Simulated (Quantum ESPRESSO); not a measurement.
# Magnetic state of CaMn2P2 from several starts

Does CaMn2P2 prefer parallel or opposed moments, or none?

Program: Quantum ESPRESSO 7.5. Level of theory: PBE; plane waves with GBRV 1.5 PBE potentials, no spin-orbit coupling. Results are calculated unless marked as measured.

**1. Starting point**

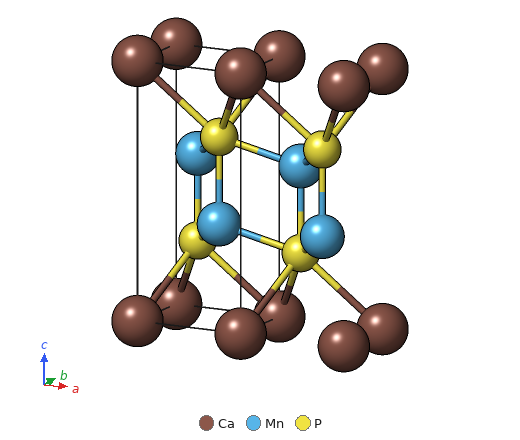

The starting structure, seen slightly off an axis (calcium brown, manganese blue, phosphorus yellow). 2×1×1 cells are drawn. Bonds to atoms that aren't drawn are left out. Some periodic images of atoms are drawn too.

The cell comes from Materials Project 2023-11-01, a database of computed structures, and need not be the stable phase.

**2. Start 1: ferro ++**

The signs are those of the starting moments on the seeded atoms, the atoms that are given a moment.

pw.in

```
&CONTROL
  calculation = 'scf'
  prefix = 'pwscf'
  outdir = './tmp'
  pseudo_dir = './pseudo'
  disk_io = 'nowf'
  tprnfor = .true.
  tstress = .true.
/
&SYSTEM
  ibrav = 0
  celldm(1) = 8
  nat = 5
  ntyp = 3
  ecutwfc = 40
  ecutrho = 280
  nbnd = 38
  occupations = 'smearing'
  smearing = 'gaussian'
  degauss = 0.01984463
  nspin = 2
  starting_magnetization(1) = 0
  starting_magnetization(2) = 0.2333
  starting_magnetization(3) = 0
/
&ELECTRONS
  conv_thr = 1d-08
  electron_maxstep = 150
  mixing_beta = 0.3
/
ATOMIC_SPECIES
Ca     40.0780 ca_pbe_v1.uspp.F.UPF
Mn     54.9380 mn_pbe_v1.5.uspp.F.UPF
P      30.9738 p_pbe_v1.5.uspp.F.UPF
CELL_PARAMETERS alat
   0.8963336499612    0.0000000000000    0.0000000000000
  -0.4481668249806    0.7762477111383    0.0000000000000
   0.0000000000000    0.0000000000000    1.6019548509155
ATOMIC_POSITIONS crystal
Ca      0.0000000000    0.0000000000    0.0000000000
Mn      0.3333333300    0.6666666700    0.6166500000
Mn      0.6666666700    0.3333333300    0.3833500000
P       0.6666666700    0.3333333300    0.7180050000
P       0.3333333300    0.6666666700    0.2819950000
K_POINTS automatic
8 8 4 0 0 0
```

The run is started by

```sh
$ OMP_NUM_THREADS=1 mpirun -n 2 pw.x -nk 2 -in pw.in > pw.out
```

The log of the run:

```text
Program PWSCF v.7.5 starts

     Message from routine setup:
     using ibrav=0 with symmetry is DISCOURAGED, use correct ibrav instead

     K-points division:     npool     =       2
     Subspace diagonalization in iterative solution of the eigenvalue problem:

     G-vector sticks info
     --------------------
     sticks:   dense  smooth     PW     G-vecs:    dense   smooth      PW
     Sum        1003     571    163                44991    19485    3191

     Using Slab Decomposition

     bravais-lattice index     =            0
     lattice parameter (alat)  =       8.0000  a.u.
     unit-cell volume          =     570.6769 (a.u.)^3
     number of atoms/cell      =            5
     number of atomic types    =            3
     number of electrons       =        50.00
     number of Kohn-Sham states=           38
     kinetic-energy cutoff     =      40.0000  Ry
     charge density cutoff     =     280.0000  Ry
     scf convergence threshold =      1.0E-08
     mixing beta               =       0.3000
     number of iterations used =            8  plain     mixing
     Exchange-correlation=  SLA  PW   PBX  PBC
                           (   1   4   3   4   0   0   0)

     celldm(1)=   8.000000  celldm(2)=   0.000000  celldm(3)=   0.000000
     celldm(4)=   0.000000  celldm(5)=   0.000000  celldm(6)=   0.000000

     crystal axes: (cart. coord. in units of alat)
               a(1) = (   0.896334   0.000000   0.000000 )
               a(2) = (  -0.448167   0.776248   0.000000 )
               a(3) = (   0.000000   0.000000   1.601955 )

     reciprocal axes: (cart. coord. in units 2 pi/alat)
               b(1) = (  1.115656  0.644124 -0.000000 )
               b(2) = (  0.000000  1.288249  0.000000 )
               b(3) = (  0.000000 -0.000000  0.624237 )

     PseudoPot. # 1 for Ca read from file:
     ca_pbe_v1.uspp.F.UPF
     Pseudo is Ultrasoft + core correction, Zval = 10.0
     Generated by new atomic code, or converted to UPF format
     Using radial grid of  845 points,  6 beta functions with:
                l(1) =   0
                l(2) =   0
                l(3) =   1
                l(4) =   1
                l(5) =   2
                l(6) =   2
     Q(r) pseudized with  8 coefficients,  rinner =    1.500   1.500   1.500
                                                       1.500   1.500

     PseudoPot. # 2 for Mn read from file:
     mn_pbe_v1.5.uspp.F.UPF
     Pseudo is Ultrasoft + core correction, Zval = 15.0
     Generated by new atomic code, or converted to UPF format
     Using radial grid of  859 points,  6 beta functions with:
                l(1) =   0
                l(2) =   0
                l(3) =   1
                l(4) =   1
                l(5) =   2
                l(6) =   2
     Q(r) pseudized with  8 coefficients,  rinner =    0.950   0.950   0.950
                                                       0.950   0.950

     PseudoPot. # 3 for P  read from file:
     p_pbe_v1.5.uspp.F.UPF
     Pseudo is Ultrasoft + core correction, Zval =  5.0
     Generated by new atomic code, or converted to UPF format
     Using radial grid of  903 points,  6 beta functions with:
                l(1) =   0
                l(2) =   0
                l(3) =   1
                l(4) =   1
                l(5) =   2
                l(6) =   2
     Q(r) pseudized with  8 coefficients,  rinner =    1.300   1.300   1.300
                                                       1.300   1.300

     atomic species   valence    mass     pseudopotential
     Ca               10.00    40.07800     Ca( 1.00)
     Mn               15.00    54.93800     Mn( 1.00)
     P                 5.00    30.97380     P ( 1.00)

     Starting magnetic structure
     atomic species   magnetization
     Ca              0.000
     Mn              0.233
     P               0.000

     12 Sym. Ops., with inversion, found

   Cartesian axes

     site n.     atom                  positions (alat units)
         1        Ca     tau(   1) = (   0.0000000   0.0000000   0.0000000  )
         2        Mn     tau(   2) = (  -0.0000000   0.5174985   0.9878455  )
         3        Mn     tau(   3) = (   0.4481668   0.2587492   0.6141094  )
         4        P      tau(   4) = (   0.4481668   0.2587492   1.1502116  )
         5        P      tau(   5) = (  -0.0000000   0.5174985   0.4517433  )

     number of k points=    35  Gaussian smearing, width (Ry)=  0.0198
                       cart. coord. in units 2pi/alat
        k(    1) = (   0.0000000   0.0000000   0.0000000), wk =   0.0039062
        k(    2) = (   0.0000000   0.0000000   0.1560593), wk =   0.0078125
        k(    3) = (   0.0000000   0.0000000  -0.3121187), wk =   0.0039062
        k(    4) = (   0.0000000   0.1610311   0.0000000), wk =   0.0234375
        k(    5) = (   0.0000000   0.1610311   0.1560593), wk =   0.0234375
        [... 30 further k-points ...]

     Dense  grid:    44991 G-vectors     FFT dimensions: (  40,  40,  72)

     Smooth grid:    19485 G-vectors     FFT dimensions: (  30,  30,  54)

     Check: negative core charge=   -0.000031
     Generating pointlists ...
     new r_m :   0.2834 (alat units)  2.2669 (a.u.) for type    1
     new r_m :   0.2211 (alat units)  1.7691 (a.u.) for type    2
     new r_m :   0.2211 (alat units)  1.7691 (a.u.) for type    3

     Initial potential from superposition of free atoms

     starting charge      48.9941, renormalised to      50.0000
     Starting wfcs are   44 randomized atomic wfcs

     Self-consistent Calculation

     iteration #  1     ecut=    40.00 Ry     beta= 0.30
     Davidson diagonalization with overlap
     ethr =  1.00E-02,  avg # of iterations =  3.7

     total energy              =    -528.19700408 Ry
     estimated scf accuracy    <       1.75021409 Ry

     total magnetization       =     4.44 Bohr mag/cell
     absolute magnetization    =     4.88 Bohr mag/cell

     iteration #  2     ecut=    40.00 Ry     beta= 0.30
     Davidson diagonalization with overlap
     ethr =  3.50E-03,  avg # of iterations =  2.5

     total energy              =    -528.36067792 Ry
     estimated scf accuracy    <       1.71325311 Ry

     total magnetization       =     4.43 Bohr mag/cell
     absolute magnetization    =     5.05 Bohr mag/cell

     iteration #  3     ecut=    40.00 Ry     beta= 0.30
     Davidson diagonalization with overlap
     ethr =  3.43E-03,  avg # of iterations =  1.1

     total energy              =    -528.60068067 Ry
     estimated scf accuracy    <       0.23928269 Ry

     total magnetization       =     4.65 Bohr mag/cell
     absolute magnetization    =     5.21 Bohr mag/cell

     [... further iterations left out ...]

     iteration # 11     ecut=    40.00 Ry     beta= 0.30
     Davidson diagonalization with overlap
     ethr =  8.71E-09,  avg # of iterations =  2.3

     total energy              =    -528.63796188 Ry
     estimated scf accuracy    <       0.00000113 Ry

     total magnetization       =     3.93 Bohr mag/cell
     absolute magnetization    =     4.46 Bohr mag/cell

     iteration # 12     ecut=    40.00 Ry     beta= 0.30
     Davidson diagonalization with overlap
     ethr =  2.25E-09,  avg # of iterations =  2.5

     total energy              =    -528.63796282 Ry
     estimated scf accuracy    <       0.00000024 Ry

     total magnetization       =     3.93 Bohr mag/cell
     absolute magnetization    =     4.46 Bohr mag/cell

     iteration # 13     ecut=    40.00 Ry     beta= 0.30
     Davidson diagonalization with overlap
     ethr =  4.78E-10,  avg # of iterations =  2.1

     total energy              =    -528.63796292 Ry
     estimated scf accuracy    <       0.00000005 Ry

     total magnetization       =     3.93 Bohr mag/cell
     absolute magnetization    =     4.46 Bohr mag/cell

     iteration # 14     ecut=    40.00 Ry     beta= 0.30
     Davidson diagonalization with overlap
     ethr =  9.15E-11,  avg # of iterations =  3.2

     Magnetic moment per site  (integrated on atomic sphere of radius R)
     atom   1 (R=0.283)  charge=  8.3554  magn= -0.0018
     atom   2 (R=0.221)  charge= 12.8534  magn=  1.8899
     atom   3 (R=0.221)  charge= 12.8534  magn=  1.8899
     atom   4 (R=0.221)  charge=  2.6929  magn= -0.0798
     atom   5 (R=0.221)  charge=  2.6929  magn= -0.0798

     End of self-consistent calculation

     [... lines left out ...]
     the Fermi energy is    11.0438 ev

!    total energy              =    -528.63796300 Ry
     estimated scf accuracy    <          4.7E-09 Ry
     smearing contrib. (-TS)   =      -0.00887208 Ry
     internal energy E=F+TS    =    -528.62909093 Ry

     The total energy is F=E-TS. E is the sum of the following terms:
     one-electron contribution =    -340.10331697 Ry
     hartree contribution      =     188.78404176 Ry
     xc contribution           =     -77.13870809 Ry
     ewald contribution        =    -300.17110763 Ry

     total magnetization       =     3.93 Bohr mag/cell
     absolute magnetization    =     4.46 Bohr mag/cell

     convergence has been achieved in  14 iterations

     Forces acting on atoms (cartesian axes, Ry/au):

     atom    1 type  1   force =     0.00000000    0.00000000    0.00000000
     atom    2 type  2   force =     0.00000000   -0.00000000   -0.00103577
     atom    3 type  2   force =    -0.00000000   -0.00000000    0.00103577
     atom    4 type  3   force =    -0.00000000   -0.00000000   -0.00104587
     atom    5 type  3   force =     0.00000000    0.00000000    0.00104587

     Total force =     0.002082     Total SCF correction =     0.000244
     SCF correction compared to forces is large: reduce conv_thr to get better values

     Computing stress (Cartesian axis) and pressure

          total   stress  (Ry/bohr**3)                   (kbar)     P=       -2.69
  -0.00001118   0.00000000   0.00000000           -1.64        0.00        0.00
  -0.00000000  -0.00001118   0.00000000           -0.00       -1.64        0.00
   0.00000000   0.00000000  -0.00003248            0.00        0.00       -4.78

=------------------------------------------------------------------------------=
   JOB DONE.
=------------------------------------------------------------------------------=
```

The job ended after 2.5 min (2 MPI ranks of AMD EPYC 7571, shared host; peak memory 0.41 GiB; 4.9 min of CPU time).

Spin moment in the atom's sphere by atom:

```tsv
atom	spin moment in the atom's sphere (μB)
Ca1	0.00
Mn2	1.89
Mn3	1.89
P4	-0.08
P5	-0.08
```

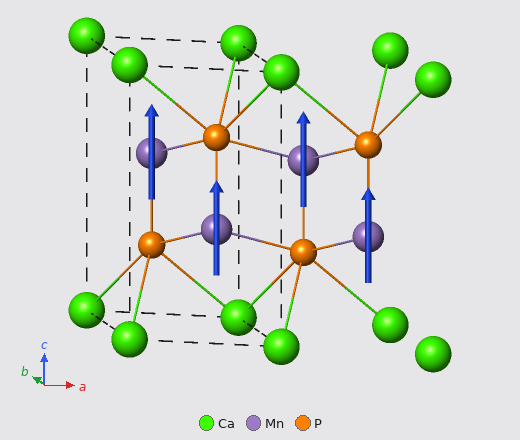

Spin moment in the atom's sphere as arrows, the longest 1.89 μB. Up and down stand for the sign. Arrows give size and sign along the axis of quantisation, drawn up and down the page. Bonds to atoms that aren't drawn are left out. 2×1×1 cells are drawn. Some periodic images of atoms are drawn too.

Numbers from this step:

* smearing term TS: 0.1207 eV
* pressure: -0.2689 GPa
* magnetization: 3.925 μB
* absolute magnetization: 4.455 μB
* final state: ferromagnetic

(Part 1 of 2 ends here.)

[Logs and program files are shortened in this print: banners, set-up blocks, solver, clock and traceback lines can be left out without a mark of their own.]

[Logs are printed without paths, hosts, clocks, repeated set-up lines and the standing remarks that a program may print on its own settings, such as how far it seeks lower states.]

[Hosts, paths, dates, database ids (printed as entryN), source tags and the programs' standing remarks are cut or masked in the printed files.]

[Where a cell is said to come from a database of computed structures, the database is the Materials Project.]
